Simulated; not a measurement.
# Atoms in HBr

HBr (space group Cmc2₁, No. 36), a = 6.608 Å, b = 5.314 Å and c = 5.190 Å. The picture shows the structure after relaxing cell and atoms with PBEsol.

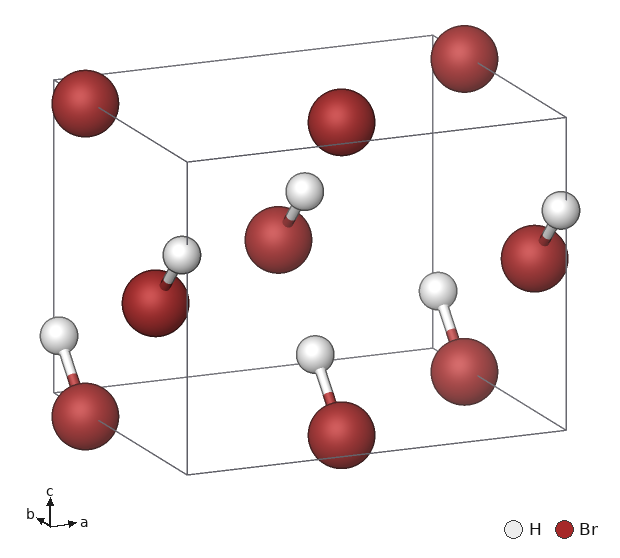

The frame is the conventional cell. Atoms beyond the cell are drawn where they complete the neighbours of those inside.

Each H has one Br neighbour, 1.50 Å away. Each Br is bound to one H. The bonds drawn end within small groups of atoms, which aren't bound to one another.

With 4 formula units in a cell of 182.2 Å³ the density is 2.95 g/cm³. The structure is taken as given: this run doesn't tell whether it is the form that the compound takes at room conditions.

Measured cost: 9.6 s on 4 threads of Arm Neoverse V2, shared host (cell relaxation, PBEsol, HBr, 4 atoms, k-mesh 7×7×5, cutoff 420 eV).
